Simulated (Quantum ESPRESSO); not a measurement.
# The band structure of MgO

MgO (space group Fm3̄m, No. 225); a = 4.194 Å. The plot shows bands calculated in Quantum ESPRESSO with the PBE functional (a plane-wave cutoff of 1034 eV). Dots are the computed points. Zero is the top of the valence band.

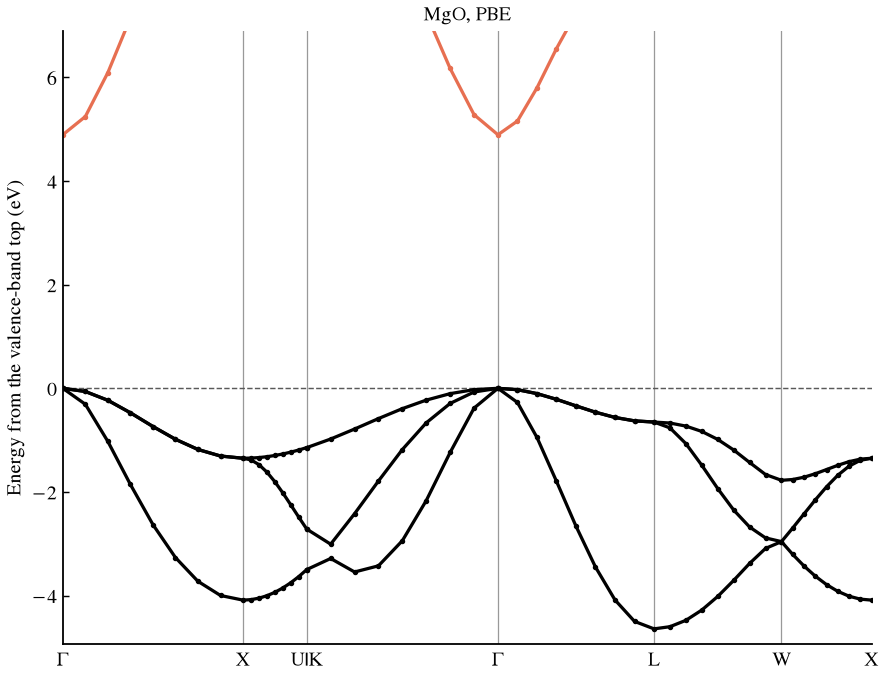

Both band edges lie at Γ on this path. The smallest gap on the path, 4.89 eV, is a vertical one to within 0.01 eV. The uppermost set of filled bands, three in number, spans 4.6 eV on these lines. PBE as a rule gives too small a gap, so the measured one is probably larger.

| point | highest filled (eV) | lowest empty (eV) | difference (eV) |
| --- | --- | --- | --- |
| Γ | 0.00 | 4.89 | 4.89 |
| X | −1.35 | 9.24 | 10.60 |
| U | −1.14 | 10.22 | 11.37 |
| K | −1.14 | 10.22 | 11.37 |
| L | −0.65 | 8.02 | 8.67 |
| W | −1.78 | 11.77 | 13.55 |

Some of these levels lie outside the frame of the plot.

Measured cost of this study's runs, whether or not they are used above (Quantum ESPRESSO's pw.x, PBE, MgO, 2 atoms, cutoff 76 Ry), all on 4 MPI ranks of Arm Neoverse V1, shared host:

| run | k-mesh | wall time |
| --- | --- | --- |
| SCF | 8×8×8 | 2.2 s |
| bands at fixed density | – | 1.5 s |

Each time is that of one step. Some steps read the files of earlier runs, which need not all be listed here.

[This study's Quantum ESPRESSO runs used version 7.5.]
